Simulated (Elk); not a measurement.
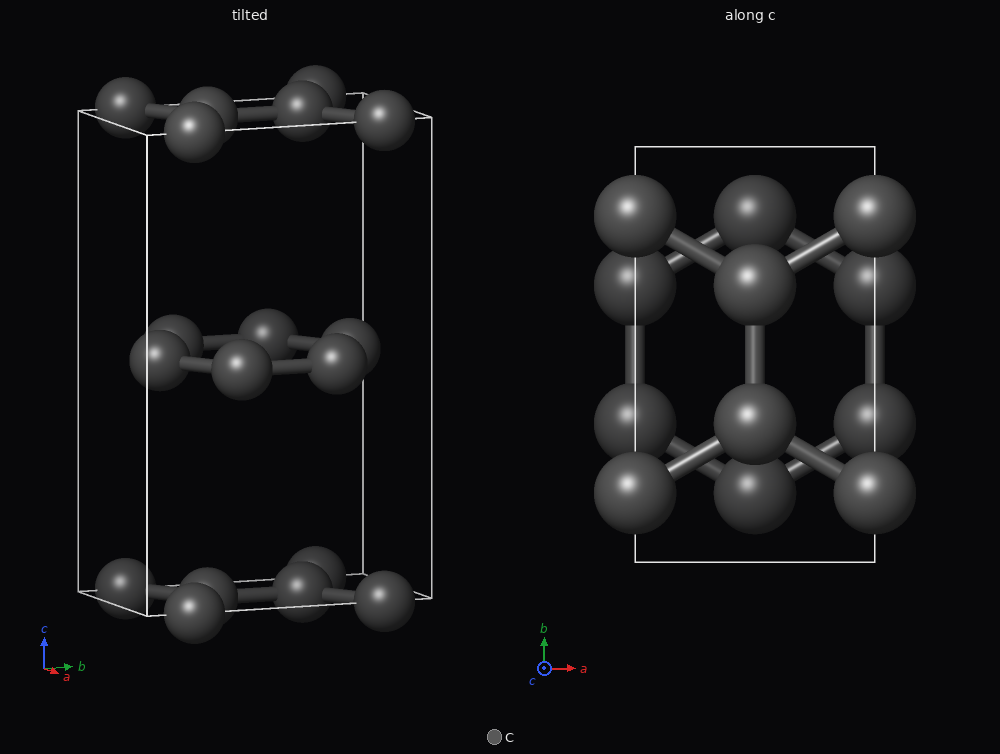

This ball-and-stick model is shown slightly off an axis and along the c axis. One conventional unit cell is framed, with atoms on its boundary repeated.

The element is carbon. Space group Fmmm (No. 69), lattice face-centred orthorhombic. The cell holds eight atoms. C is coordinated by three C in a trigonal planar arrangement. The bonds build C layers parallel to (001).

It goes back to a structure as deposited in the Crystallography Open Database. The cell was then strained or its atoms displaced on purpose. It was set up as input for a calculation with Elk.

The Elk run behind this (2 atoms in its input) lasted 0.02 s of wall time on one thread (processor not recorded). Launch command: `OMP_NUM_THREADS=1 elk`.
